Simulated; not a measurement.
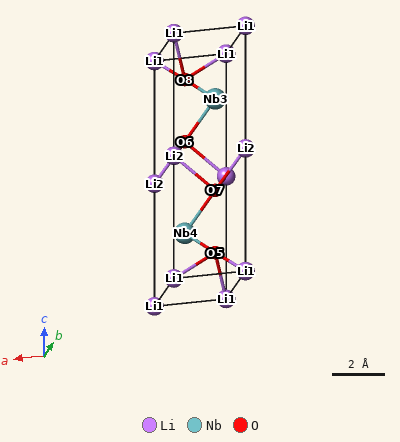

Fig. 1: The structure as given in the input (ball-and-stick view of the cell of the calculation, seen at an oblique angle; atoms are numbered from 1 in the order of the input).

## Single-point calculation of LiNbO₂

System: LiNbO₂ (P6₃/mmc, 8 atoms in the cell).
Method: DFT, r2SCAN, plane waves, PAW, Ueff = 1 eV on Nb d, no spin polarisation.

The structure derives from an entry of the Crystallography Open Database. Figures and captions count atoms from 1; the log counts them from 0 in places.

### Input
```yaml
crystal:
  lattice:
    - [2.903350648, 0.0, 0.0]
    - [-1.451675324, 2.5143754173, 0.0]
    - [0.0, 0.0, 10.4353057104]
  atoms:
    - { symbol: Li, position: [0.0, 0.0, 0.0] }
    - { symbol: Li, position: [0.0, 0.0, 0.5] }
    - { symbol: Nb, position: [0.3333333333, 0.6666666667, 0.75] }
    - { symbol: Nb, position: [0.6666666667, 0.3333333333, 0.25] }
    - { symbol: O, position: [0.3333333333, 0.6666666667, 0.1231766285] }
    - { symbol: O, position: [0.6666666667, 0.3333333333, 0.6231766285] }
    - { symbol: O, position: [0.3333333333, 0.6666666667, 0.3768233715] }
    - { symbol: O, position: [0.6666666667, 0.3333333333, 0.8768233715] }
kpoints:
  mp_grid: { grid: [12, 12, 4] }
hamiltonian:
  xc: r2scan
  hubbard: { sites: [{ species: Nb, l: d, u_eff: 1.0 }], double_counting: amf }
scf:
  occupations: { method: gaussian, width: 0.02 }
output:
  forces: true
  eigenvalues: true
  stress: true
```

Machine: 2 threads of Intel Xeon @ 2.50GHz (Skylake/Cascade Lake), 189 GiB of memory available, shared host.

Run as:
```bash
dft run input.yaml --threads 2 --pin off --max-ram 5120MiB --backend cpu --events-out ev --progress --plain --runs-dir out
```

### Output
```
Li: projections on atomic orbitals take those of the free atom 1s2 2s1, of charge +0.00 (hamiltonian.pseudopotentials.projection_atoms); the dataset's partial waves leave at most 8.9e-11 of an orbital's norm unspanned inside its sphere
Nb: projections on atomic orbitals take those of the free atom [Ar 3d10] 4s2 4p6 4d4 5s1, of charge +0.00 (hamiltonian.pseudopotentials.projection_atoms); the dataset's partial waves leave at most 4.9e-6 of an orbital's norm unspanned inside its sphere
O: projections on atomic orbitals take those of the free atom [He] 2s2 2p4, of charge +0.00 (hamiltonian.pseudopotentials.projection_atoms); the dataset's partial waves leave at most 1.9e-8 of an orbital's norm unspanned inside its sphere
Engine: dft, x86_64-unknown-linux-gnu
Pseudopotentials: kind: paw
Pseudopotential: Li, paw, valence charge 3, recommended cutoff 500 eV (meta_gga), Li.paw
Pseudopotential: Nb, paw, valence charge 13, recommended cutoff 500 eV (meta_gga), Nb.paw
Pseudopotential: O, paw, valence charge 6, recommended cutoff 500 eV (meta_gga), O.paw
Functional definition: r2SCAN
  parameter k0 = 0.174
  parameter k1 = 0.065
  parameter a1 = 4.9479
  exchange = r2scan_x(k0 = k0, k1 = k1, a1 = a1)
  correlation = r2scan_c
Crystal: 8 atoms, lattice volume = 76.179 Å³
Basis set: ecut = 500 eV, 1911 PW (Γ), exchange–correlation on 96×96×320 points (64 copies of the dense FFT grid, shifted against one another)
Bands: 36, of which v1, the nominal top of the filled ones, is band 28 counted from 1 (27 counted from 0)
Symmetry: 24 space group operations
Space group: P63/mmc (ITA 194), of the structure as read, at distance tolerance 4.2e-5 Å
k-points: 57 of 576
Non-local potential: Li, projectors of the file, l = 0: 3, l = 1: 2, l = 2: 1
Non-local potential: Nb, projectors of the file, l = 0: 3, l = 1: 2, l = 2: 2, l = 3: 1
Non-local potential: O, projectors of the file, l = 0: 2, l = 1: 2, l = 2: 1
PAW form: soft (Blöchl's): semilocal exchange-correlation on the pseudo side does not see the compensation charge
PAW frozen core: Nb, regenerated for the run's functional (the file was generated under x = pbe(κ = 0.804, μ = 0.2195149727645171), c = pbe(β = 0.06672455060314922))
PAW frozen core: O, regenerated for the run's functional (the file was generated under x = pbe(κ = 0.804, μ = 0.2195149727645171), c = pbe(β = 0.06672455060314922))
PAW one-centre angular grid: Li, 302 points (default); XC on 327 of its mesh's 2665 points in the sphere
PAW one-centre angular grid: Nb, 590 points (default); XC on 160 Gauss nodes
PAW one-centre angular grid: O, 302 points (default); XC on 160 Gauss nodes
Initial density: superposition of atomic densities (chi_scale 0.1, normalization cell, long waves of neutral atoms under a Hubbard term (reshape's long-wave potential 0.14 eV rms, cloud 2.30 Å wide))
Initial wavefunctions: pseudopotential atomic-orbital guess
Functional: x = r2scan, c = r2scan; τ floored in thin density (d = 2e-4 eV/Å³)
iter 1 solved again at ethr=2.22e-3 eV; its pass at ethr=3.10e-3 eV (dr2=1.24e0 eV) is discarded
SCF iter   1: F=—  HF=-11821.236222 eV  |F-HF|=—  |Δ(HF+E_count)|=         —  Δρ=5.23e-2  dr2=1.25e0  dr2_τ=3.50e-1  ethr=2.22e-3  ⟨swp⟩=1.0  Hψ=10952  notcnv=0
preconditioner: auto → Resta (q_TF=auto, 2.592 Å⁻¹)  ε∞=5.4  [insulator: Δε(μ)=1.504 eV  Ē_g=12.206 eV  σ=0.020 eV  W_gap=1.00  n_scr=26 (ndim 8)  ℏωp=25.5 eV  f_vac=0.000  D(μ)=0.00/eV (n_scr^D=0)  ε∞_Penn≈5.4]
SCF iter   2: F=—  HF=-11822.175690 eV  |F-HF|=—  |Δ(HF+E_count)|=   9.39e-1  Δρ=3.28e-2  dr2=4.88e-1  dr2_τ=3.88e-2  ethr=2.22e-3  ⟨swp⟩=2.9  Hψ=3488  notcnv=0
SCF iter   3: F=—  HF=-11822.424056 eV  |F-HF|=—  |Δ(HF+E_count)|=   2.48e-1  Δρ=3.57e-3  dr2=8.77e-3  dr2_τ=8.35e-4  ethr=8.71e-4  ⟨swp⟩=2.2  Hψ=3889  notcnv=0  defer=76
SCF iter   4: F=—  HF=-11822.427761 eV  |F-HF|=—  |Δ(HF+E_count)|=   3.71e-3  Δρ=3.13e-3  dr2=6.87e-3  dr2_τ=1.13e-3  ethr=1.57e-5  ⟨swp⟩=2.0  Hψ=3544  notcnv=0  defer=126
SCF iter   5: F=—  HF=-11822.426361 eV  |F-HF|=—  |Δ(HF+E_count)|=   1.40e-3  Δρ=5.67e-4  dr2=1.98e-4  dr2_τ=2.18e-5  ethr=1.23e-5  ⟨swp⟩=2.0  Hψ=3232  notcnv=0  defer=156
SCF iter   6: F=—  HF=-11822.426464 eV  |F-HF|=—  |Δ(HF+E_count)|=   1.04e-4  Δρ=1.21e-4  dr2=8.68e-6  dr2_τ=1.49e-6  ethr=3.53e-7  ⟨swp⟩=2.1  Hψ=2752  notcnv=0  defer=156
SCF iter   7: F=—  HF=-11822.426468 eV  |F-HF|=—  |Δ(HF+E_count)|=   3.98e-6  Δρ=3.75e-5  dr2=1.00e-6  dr2_τ=7.34e-8  ethr=1.55e-8  ⟨swp⟩=2.0  Hψ=2924  notcnv=0  defer=156
SCF iter   8: F=-11822.426468 eV  HF=-11822.426468 eV  |F-HF|=3.65e-9  |Δ(HF+E_count)|=   4.65e-8  Δρ=4.14e-6  dr2=1.29e-8  dr2_τ=7.06e-10  ethr=1.79e-10  ⟨swp⟩=7.1  Hψ=8778  notcnv=0
SCF 1 converged in 8 iterations: F = -11822.426468 eV  dr2 = 1.29e-8
  greatest PAW one-centre occupation: 1.000 electrons in one spin orbital (limit 2), on the Nb atom at site 3 (counted from 0), in its partial waves of l = 0
SCF converged after 8 iterations
Free energy (F): -11822.426468 eV
Harris-Foulkes:  -11822.426468 eV  (|F-HF|=3.65e-9)
Internal energy: -11822.426468 eV  (E = F + TS)
E sigma→0 (E₀):  -11822.426468 eV
Fermi energy:    14.225905 eV
--- Per-component energies (eV) ---
  E_band       = -376.015036
  E_kinetic    = 1546.737102
  E_local      = -3235.226123  (includes V_loc(G=0)·N_el)
  E_nonlocal   = 357.799376
  E_hartree    = 1111.852049
  E_xc         = -659.729379
  E_vxc        = -933.125032  (∫ρ·V_xc dr)
  E_hubbard    = -0.110597  (on-site DFT+U / exact-exchange correction)
  E_vhub       = -0.221194  (the Hubbard potential's part of the band-sum identity)
  E_paw        = -6862.796504  (= ΣΔE_a)
  E_vpaw       = -394.020490  (= ΣTr[D̂ρ^β])
  E_aug_tail   = 0.003814  (compensation charges beyond the density's cutoff)
  E_vtau       = 58.334053  (kinetic-family band-sum trace: ∫τ·v_τ [+ j·A + Jᵃ·Aᵃ] dr)
  E_ewald      = -4080.443581
  E_core_change = -0.512625  (= ΣΔE_core)
  E_smearing   = -0.000000  (= −TS)
  E_closure    = -0.000000  (closes the sum)
  Σ components = -11822.426468   (vs F -11822.426468, Δ=0.00e0)
DFT+U double counting: amf (around mean field; hamiltonian.hubbard.double_counting)
--- Forces (eV/Å), atoms counted from 1 ---
  atom   1  Li    -0.00000000    -0.00000000     0.00000000
  atom   2  Li    -0.00000000     0.00000000     0.00000000
  atom   3  Nb     0.00000000     0.00000000     0.00000000
  atom   4  Nb     0.00000000    -0.00000000     0.00000000
  atom   5  O      0.00000000    -0.00000000     0.02164344
  atom   6  O      0.00000000     0.00000000     0.02164344
  atom   7  O     -0.00000000    -0.00000000    -0.02164344
  atom   8  O     -0.00000000     0.00000000    -0.02164344
  max |Σ_I F_I| component: 5.55e-17 eV/Å
--- Stress (GPa, compression-positive) ---
        0.173320       0.000000      -0.000000
        0.000000       0.173320       0.000000
        0.000000       0.000000      -0.194113
  P = ⅓ Tr σ = 0.0508 GPa (0.508 kbar)
--- Band table (eV; the first three rows and the last of 57) ---
  k-point 0: bands = ["-44.2584", "-44.2583", "-33.8444", "-33.8442", "-19.9066", "-19.9052", "-18.9551", "-18.9551", "-18.9550", "-18.9550", "-8.2394", "-8.0496", "-7.0290", "-6.7918", "5.0847", "6.0323", "7.9282", "8.0455", "8.0455", "8.0904", "8.0904", "8.7880", "8.7880", "8.8753", "8.8753", "9.5365", "12.8415", "13.2825", "15.1695", "15.1695", "15.2563", "15.2563", "16.8460", "16.8460", "16.9354", "16.9354"]
  k-point 1: bands = ["-44.2584", "-44.2583", "-33.8444", "-33.8442", "-19.9064", "-19.9054", "-18.9551", "-18.9551", "-18.9551", "-18.9551", "-8.2155", "-8.0823", "-6.9894", "-6.8227", "5.1849", "5.8279", "8.0515", "8.0515", "8.0832", "8.0832", "8.2124", "8.8014", "8.8014", "8.8630", "8.8630", "9.3171", "12.9307", "13.2368", "15.1822", "15.1822", "15.2436", "15.2436", "16.8589", "16.8589", "16.9221", "16.9221"]
  k-point 2: bands = ["-44.2584", "-44.2584", "-33.8443", "-33.8443", "-19.9059", "-19.9059", "-18.9551", "-18.9551", "-18.9551", "-18.9551", "-8.1532", "-8.1532", "-6.9019", "-6.9019", "5.4628", "5.4628", "8.0667", "8.0667", "8.0667", "8.0667", "8.7896", "8.7896", "8.8327", "8.8327", "8.8327", "8.8327", "13.1045", "13.1045", "15.2129", "15.2129", "15.2129", "15.2129", "16.8903", "16.8903", "16.8903", "16.8903"]
  k-point 56: bands = ["-44.0244", "-44.0244", "-33.8150", "-33.8150", "-20.0827", "-20.0827", "-19.8414", "-19.8414", "-19.4361", "-19.4361", "-7.3336", "-7.3336", "-6.8331", "-6.8331", "5.6170", "5.6170", "6.6734", "6.6734", "6.9519", "6.9519", "7.4451", "7.4451", "8.3505", "8.3505", "8.3848", "8.3848", "12.7077", "12.7077", "15.5407", "15.5407", "17.6576", "17.6576", "18.0618", "18.0618", "18.0650", "18.0650"]
Occupation matrices written to [file]
```

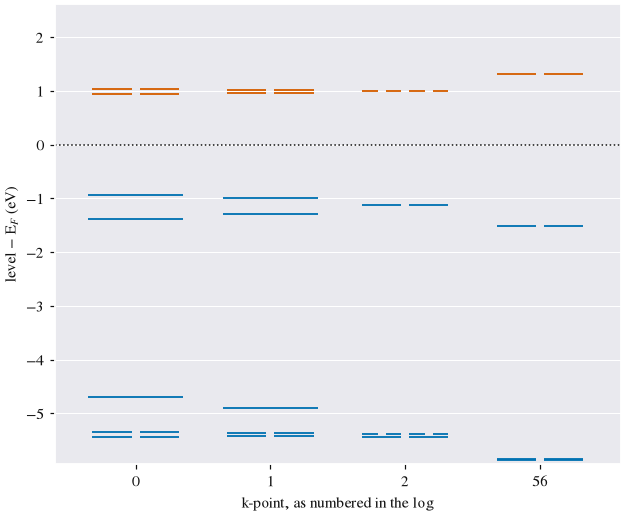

Fig. 2: Kohn–Sham levels near the Fermi level (dotted) at the few k-points that the log prints; levels within 0.02 eV of each other stand side by side. Among these points the highest filled and lowest empty levels are 1.89 eV apart, which is the gap on the mesh.

### Key numbers

```csv
quantity,value
outcome,converged
space group (tolerance 0.01 Å),P6₃/mmc (194)
electrons treated,56
free energy,−11822.4265 eV
Fermi energy,14.226 eV
gap on the k-point mesh,1.89 eV
pressure,0.05 GPa
largest force (length of the vector),0.022 eV/Å
wall time,32 s (CPU time 60 s)
peak memory,0.82 GiB
```

Settings chosen away from the usual ones: hamiltonian.hubbard set to {"sites": [{"species": "Nb", "l": "d", "u_eff": 1.0}], "double_counting": "amf"}; basis.ecutwfc removed.
